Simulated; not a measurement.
# Phonons of LuSe under compression and expansion

LuSe (space group Fm3̄m, No. 225), a = 5.551 Å. Phonons computed with PBEsol in the unnamed code at this volume V and at 0.97 and 1.03 V.

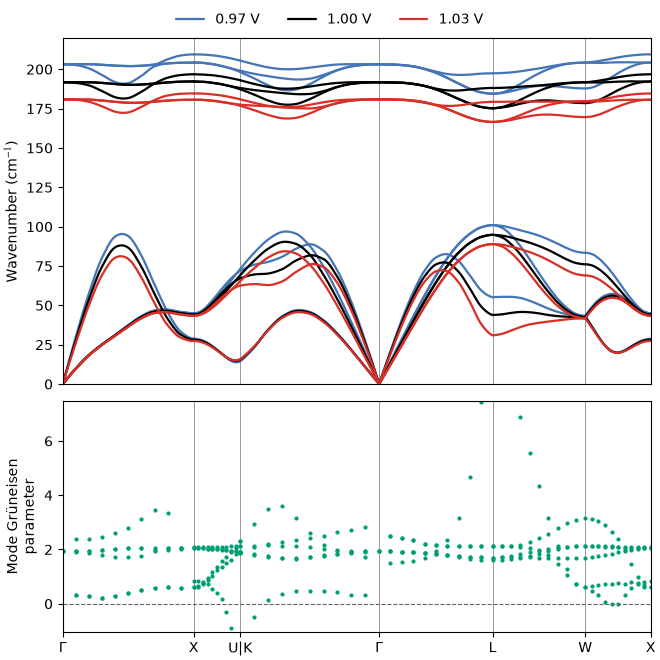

From 97 to 103 % of the volume the highest frequency goes from 209 cm⁻¹ to 185 cm⁻¹. Not every branch softens on expansion: branch 1 at U hardens. The lower panel gives the mode Grüneisen parameters, −d ln ω / d ln V, one dot for each branch and wavevector. Their median on this path is 1.94. The lowest, −1.6, is negative: that mode hardens when the crystal expands.

Wall times in the study that this comes from, which may hold more runs than are used here (unnamed code, PBEsol, LuSe, 2 atoms, cutoff 420 eV), all on 4 threads of Intel Xeon 6975P-C (Granite Rapids), shared host:

| run | k-mesh | q-mesh | runs | wall time |
| --- | --- | --- | --- | --- |
| SCF | 6×6×6 | – | 1 | 0.54 s |
| cell relaxation | 14×14×14 | – | 1 | 6.2 s |
| cell relaxation | 16×16×16 | – | 1 | 7 s |
| DFPT phonons | 16×16×16 | – | 1 | 25 s |
| DFPT phonons | 16×16×16 | 4×4×4 | 3 | 19 to 20 min each |
| SCF | 16×16×16 | – | 2 | 2.4 to 2.9 s each |
